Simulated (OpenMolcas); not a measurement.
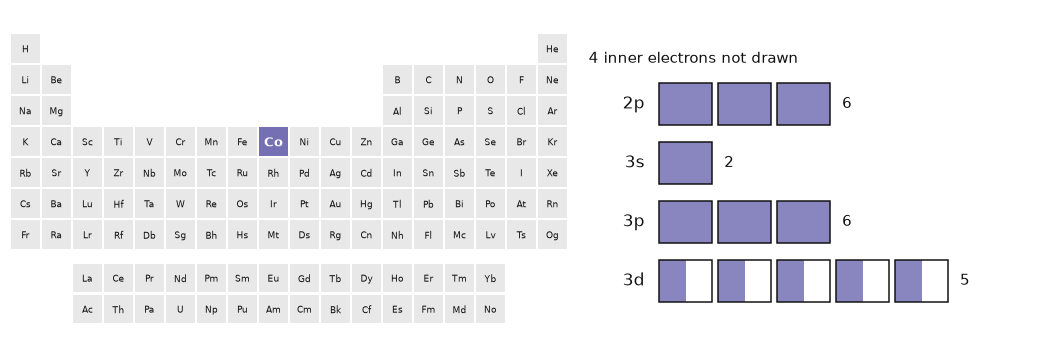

*Left, the place of cobalt in the periodic table; right, the outer shells of the leading configuration of the lowest level: a box for each of the 2l + 1 orbitals, shaded by the share of the shell that is filled, with the electron count at the right.*

**Run report: Co⁴⁺, multiconfigurational calculation**

System: Co⁴⁺, among 2 point charges of −1.5 e at 1.83 Å, linear (D∞h), whose field is part of the energies.
Method: state-averaged SS-CASPT2, IPEA shift 0.25, imaginary shift 0.1 hartree, closed shells 3s 3p correlated, active space 5 electrons in the shell 3d, basis ANO-RCC-VDZP, DKH2 scalar Hamiltonian, spin-orbit coupling by RASSI with atomic mean-field integrals (OpenMolcas).

### Input
```
&GATEWAY
Coord
1

Co 0.0 0.0 0.0
Basis=ANO-RCC-VDZP
Group=XYZ
NoMove
AngMom=0.0 0.0 0.0
AMFI
XField
1 Angstrom 0
0.000000 0.000000 1.830000 -1.500000
&SEWARD
&RASSCF
FileOrb=start.orb
Symmetry=1
Spin=6
nActEl=5 0 0
Inactive=3 6
Ras2=5 0
CIRoot=1 1 1
SDav=1
CIMx=300
Iter=120 100
PrWF=0.3
OrbListing=Nothing
MaxOrb=0
>>> COPY $Project.JobIph JOB001
&RASSCF
FileOrb=start.orb
Symmetry=1
Spin=4
nActEl=5 0 0
Inactive=3 6
Ras2=5 0
CIRoot=24 24 1
SDav=24
CIMx=300
Iter=120 100
PrWF=0.3
OrbListing=Nothing
MaxOrb=0
>>> COPY $Project.JobIph JOB002
&RASSCF
FileOrb=start.orb
Symmetry=1
Spin=2
nActEl=5 0 0
Inactive=3 6
Ras2=5 0
CIRoot=75 75 1
SDav=75
CIMx=300
Iter=120 100
PrWF=0.3
OrbListing=Nothing
MaxOrb=0
>>> COPY $Project.JobIph JOB003
&RASSI
NrOfJobIphs=3 1 24 75
1
1 2 3 4 5 6 7 8 9 10 11 12 13 14 15 16 17 18 19 20 21 22 23 24
1 2 3 4 5 6 7 8 9 10 11 12 13 14 15 16 17 18 19 20 21 22 23 24 25 26 27
28 29 30 31 32 33 34 35 36 37 38 39 40 41 42 43 44 45 46 47 48 49 50 51
52 53 54 55 56 57 58 59 60 61 62 63 64 65 66 67 68 69 70 71 72 73 74 75
IphNames
JOB001
JOB002
JOB003
EJob
SpinOrbit
DIPRint=1.0
SOCoupling=1000.0
Subsets=2
Property=9
'ANGMOM' 1 'ANGMOM' 2 'ANGMOM' 3 'MLTPL  1' 1 'MLTPL  1' 2 'MLTPL  1' 3
'AMFI' 1 'AMFI' 2 'AMFI' 3
SOProperty=3
'ANGMOM' 1 'ANGMOM' 2 'ANGMOM' 3
>>> COPY JOB001 $Project.JobIph
&CASPT2
Multistate=1 1
Frozen=2 3
IPEA=0.25
Imaginary=0.1
MaxIter=60
WThr=0.0 0.3 0.05
PrWF=0.5
NoMix
>>> COPY JOB002 $Project.JobIph
&CASPT2
Multistate=24 1 2 3 4 5 6 7 8 9 10 11 12 13 14 15 16 17 18 19 20 21 22
23 24
NoMult
Frozen=2 3
IPEA=0.25
Imaginary=0.1
MaxIter=60
WThr=0.0 0.3 0.05
PrWF=0.5
NoMix
>>> COPY JOB003 $Project.JobIph
&CASPT2
Multistate=75 1 2 3 4 5 6 7 8 9 10 11 12 13 14 15 16 17 18 19 20 21 22
23 24 25 26 27 28 29 30 31 32 33 34 35 36 37 38 39 40 41 42 43 44 45 46
47 48 49 50 51 52 53 54 55 56 57 58 59 60 61 62 63 64 65 66 67 68 69 70
71 72 73 74 75
NoMult
Frozen=2 3
IPEA=0.25
Imaginary=0.1
MaxIter=60
WThr=0.0 0.3 0.05
PrWF=0.5
NoMix
```

The file start.orb holds starting orbitals from an earlier step. A driver script formed the levels outside the program, from RASSI's spin-orbit matrix and the CASPT2 energies (for multi-state variants, the effective Hamiltonian), averaged over the components of each term or state. The log and the time are those of the CASPT2 step.

### Output (extracts)
```
--- CASPT2 ---
Orbital specifications:
      -----------------------

      Symmetry species                           1   2
                                                ag  au
      Frozen orbitals                            2   3
      Inactive orbitals                          1   3
      Active orbitals                            5   0
      Secondary orbitals                         7  13
      Deleted orbitals                           0   0
      Number of basis functions                 15  19
Type of calculation                        SS-CASPT2
      Fock operator                              state-specific
      IPEA shift                                 0.25
      Real shift                                 0.00
      Imaginary shift                            0.10
      The input orbitals will be transformed to quasi-canonical
Reference energy:       -1391.5066611627
      E2 (Non-variational):      -0.2479964364
      Shift correction:          -0.0000454970
      E2 (Variational):          -0.2480419334
      Total energy:           -1391.7547030961
      Residual norm:              0.0000002116
      Reference weight:           0.96909
      Contributions to the CASPT2 correlation energy
      Active & Virtual Only:         -0.0450940519
      One Inactive Excited:          -0.1309777642
      Two Inactive Excited:          -0.0719246203
::    CASPT2 Root  1     Total energy:  -1391.75470310
--- CASPT2 ---
Orbital specifications:
      -----------------------

      Symmetry species                           1   2
                                                ag  au
      Frozen orbitals                            2   3
      Inactive orbitals                          1   3
      Active orbitals                            5   0
      Secondary orbitals                         7  13
      Deleted orbitals                           0   0
      Number of basis functions                 15  19
Type of calculation                        SS-CASPT2
      Fock operator                              state-specific
      IPEA shift                                 0.25
      Real shift                                 0.00
      Imaginary shift                            0.10
      The input orbitals will be transformed to quasi-canonical
Reference energy:       -1391.3201308922
      E2 (Non-variational):      -0.2585202546
      Shift correction:          -0.0000515711
      E2 (Variational):          -0.2585718257
      Total energy:           -1391.5787027179
      Residual norm:              0.0000004390
      Reference weight:           0.96707
      Contributions to the CASPT2 correlation energy
      Active & Virtual Only:         -0.0479789103
      One Inactive Excited:          -0.1395311882
      Two Inactive Excited:          -0.0710101561
Reference energy:       -1391.3201308922
      E2 (Non-variational):      -0.2585200842
      Shift correction:          -0.0000515719
      E2 (Variational):          -0.2585716561
      Total energy:           -1391.5787025484
      Residual norm:              0.0000004391
      Reference weight:           0.96707
      Contributions to the CASPT2 correlation energy
      Active & Virtual Only:         -0.0479790776
      One Inactive Excited:          -0.1395308475
      Two Inactive Excited:          -0.0710101591
::    CASPT2 Root  1     Total energy:  -1391.57870272
::    CASPT2 Root  2     Total energy:  -1391.57870255
::    CASPT2 Root  3     Total energy:  -1391.57876321
::    CASPT2 Root  4     Total energy:  -1391.57874854
::    CASPT2 Root  5     Total energy:  -1391.57466244
::    CASPT2 Root  6     Total energy:  -1391.57466243
::    CASPT2 Root  7     Total energy:  -1391.57379681
::    CASPT2 Root  8     Total energy:  -1391.57379681
::    CASPT2 Root  9     Total energy:  -1391.57073389
::    CASPT2 Root 10     Total energy:  -1391.56703603
::    CASPT2 Root 11     Total energy:  -1391.56703603
::    CASPT2 Root 12     Total energy:  -1391.55754993
::    CASPT2 Root 13     Total energy:  -1391.54313845
::    CASPT2 Root 14     Total energy:  -1391.54314854
::    CASPT2 Root 15     Total energy:  -1391.53807993
::    CASPT2 Root 16     Total energy:  -1391.52423239
::    CASPT2 Root 17     Total energy:  -1391.52423239
::    CASPT2 Root 18     Total energy:  -1391.45722299
::    CASPT2 Root 19     Total energy:  -1391.45173174
::    CASPT2 Root 20     Total energy:  -1391.45173174
::    CASPT2 Root 21     Total energy:  -1391.45113830
::    CASPT2 Root 22     Total energy:  -1391.45113830
::    CASPT2 Root 23     Total energy:  -1391.43654801
::    CASPT2 Root 24     Total energy:  -1391.43654651
--- CASPT2 ---
Orbital specifications:
      -----------------------

      Symmetry species                           1   2
                                                ag  au
      Frozen orbitals                            2   3
      Inactive orbitals                          1   3
      Active orbitals                            5   0
      Secondary orbitals                         7  13
      Deleted orbitals                           0   0
      Number of basis functions                 15  19
Type of calculation                        SS-CASPT2
      Fock operator                              state-specific
      IPEA shift                                 0.25
      Real shift                                 0.00
      Imaginary shift                            0.10
      The input orbitals will be transformed to quasi-canonical
Reference energy:       -1391.2362306526
      E2 (Non-variational):      -0.2560462193
      Shift correction:          -0.0000493070
      E2 (Variational):          -0.2560955263
      Total energy:           -1391.4923261789
      Residual norm:              0.0000002041
      Reference weight:           0.96776
      Contributions to the CASPT2 correlation energy
      Active & Virtual Only:         -0.0448789978
      One Inactive Excited:          -0.1474323457
      Two Inactive Excited:          -0.0637348758
Reference energy:       -1391.2362306526
      E2 (Non-variational):      -0.2560462236
      Shift correction:          -0.0000493071
      E2 (Variational):          -0.2560955306
      Total energy:           -1391.4923261832
      Residual norm:              0.0000002041
      Reference weight:           0.96776
      Contributions to the CASPT2 correlation energy
      Active & Virtual Only:         -0.0448790021
      One Inactive Excited:          -0.1474323457
      Two Inactive Excited:          -0.0637348758
::    CASPT2 Root  1     Total energy:  -1391.49232618
::    CASPT2 Root  2     Total energy:  -1391.49232618
::    CASPT2 Root  3     Total energy:  -1391.49206930
::    CASPT2 Root  4     Total energy:  -1391.49230720
::    CASPT2 Root  5     Total energy:  -1391.49230720
::    CASPT2 Root  6     Total energy:  -1391.49238386
::    CASPT2 Root  7     Total energy:  -1391.49237900
::    CASPT2 Root  8     Total energy:  -1391.49167432
::    CASPT2 Root  9     Total energy:  -1391.49171131
::    CASPT2 Root 10     Total energy:  -1391.49117656
::    CASPT2 Root 11     Total energy:  -1391.49117242
::    CASPT2 Root 12     Total energy:  -1391.49080909
::    CASPT2 Root 13     Total energy:  -1391.49080909
::    CASPT2 Root 14     Total energy:  -1391.47965136
::    CASPT2 Root 15     Total energy:  -1391.47965136
::    CASPT2 Root 16     Total energy:  -1391.47960548
::    CASPT2 Root 17     Total energy:  -1391.47962435
::    CASPT2 Root 18     Total energy:  -1391.46981230
::    CASPT2 Root 19     Total energy:  -1391.46979691
::    CASPT2 Root 20     Total energy:  -1391.47377511
::    CASPT2 Root 21     Total energy:  -1391.47458682
::    CASPT2 Root 22     Total energy:  -1391.46451550
::    CASPT2 Root 23     Total energy:  -1391.46451550
::    CASPT2 Root 24     Total energy:  -1391.45623317
::    CASPT2 Root 25     Total energy:  -1391.45623376
::    CASPT2 Root 26     Total energy:  -1391.45539775
::    CASPT2 Root 27     Total energy:  -1391.45539772
::    CASPT2 Root 28     Total energy:  -1391.46069001
::    CASPT2 Root 29     Total energy:  -1391.46067395
::    CASPT2 Root 30     Total energy:  -1391.45647110
```

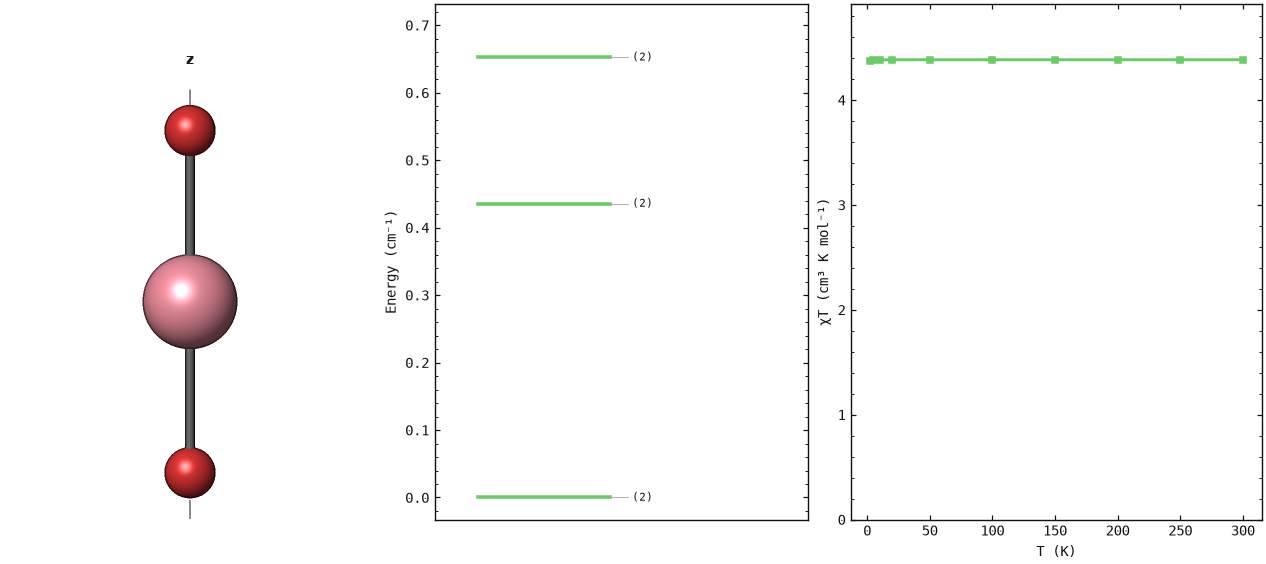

*Co⁴⁺ (3d⁵) among 2 point charges of −1.5 e at 1.83 Å, arranged as: linear (D∞h), with its levels and susceptibility. Labels give the representation in O, Td, D4 or D3 as the site allows (double group for half-integer spin) where it could be assigned and, in brackets, the degeneracy; spin-free states, where drawn, share the zero of the spin-orbit levels. Powder susceptibility by Van Vleck's formula.*

The ground level is a Kramers doublet, 100 % from states of spin multiplicity 6. Its principal g values are 0.00, 0.00 and 10.01, easy-axis. The next level lies at 0.44 cm⁻¹. χT is 4.37 cm³ K mol⁻¹ at 2 K and 4.38 at 300 K, an effective moment of 5.92 μB.

### Key numbers

```
                                 quantity                      value
                                  outcome                  converged
      energy of the lowest spin-free term        −1391.75470 hartree
    energy of the lowest spin-orbit level        −1391.75496 hartree
                CASPT2 correlation energy            −0.2480 hartree
largest spread among components of a term                   8.1 cm⁻¹
                  lowest reference weight                      0.960
                                 hardware  1 CPU thread, shared host
                                wall time                      5.5 s
```

### Remarks

To bear in mind: point charges lack covalency, field too small at true ligand charges; small active space favours high spin, ground spin may be wrong.
